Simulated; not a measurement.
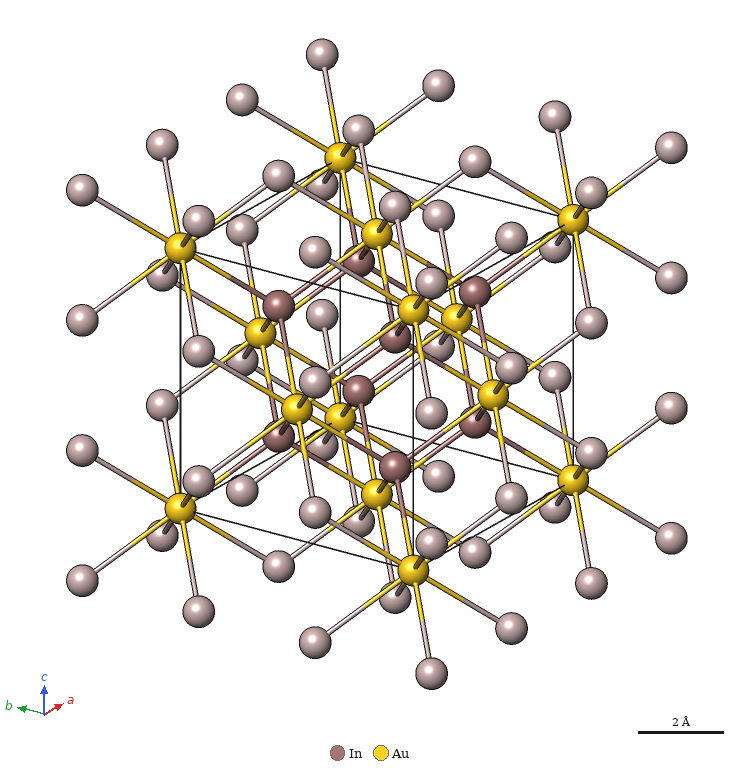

Ball-and-stick representation of a periodic structure, projected from a general direction. The edges of the conventional unit cell are marked. The first bonded neighbours in the surrounding cells are also shown, in fainter colours. Cell: a = 6.695 Å, b = 6.695 Å, c = 6.695 Å, α = 90.00°, β = 90.00°, γ = 90.00°.

Describe the crystal.

Formula: In2Au. The atoms follow space group Fm-3m (No. 225); the Bravais lattice is face-centred cubic. Its structure type: fluorite (CaF₂ type). In the cell are 8 In, 4 Au, which makes 4 formula units. Each In atom has four Au in a tetrahedral arrangement at about 2.9 Å around it. Au bonds to eight In in a cubic arrangement at about 2.9 Å. The bonds build a three-dimensional framework.

Its origin is a structure as deposited in the Crystallography Open Database. This is the structure after a relaxation with the program, DFT PBE, scalar-relativistic, plane waves, PAW.

The PBE cell relaxation behind this (3 atoms in its input) needed 16 s (wall time) on one thread of Arm Neoverse V2, with a peak memory of 0.42 GiB. The host was shared, and the program was a development build.
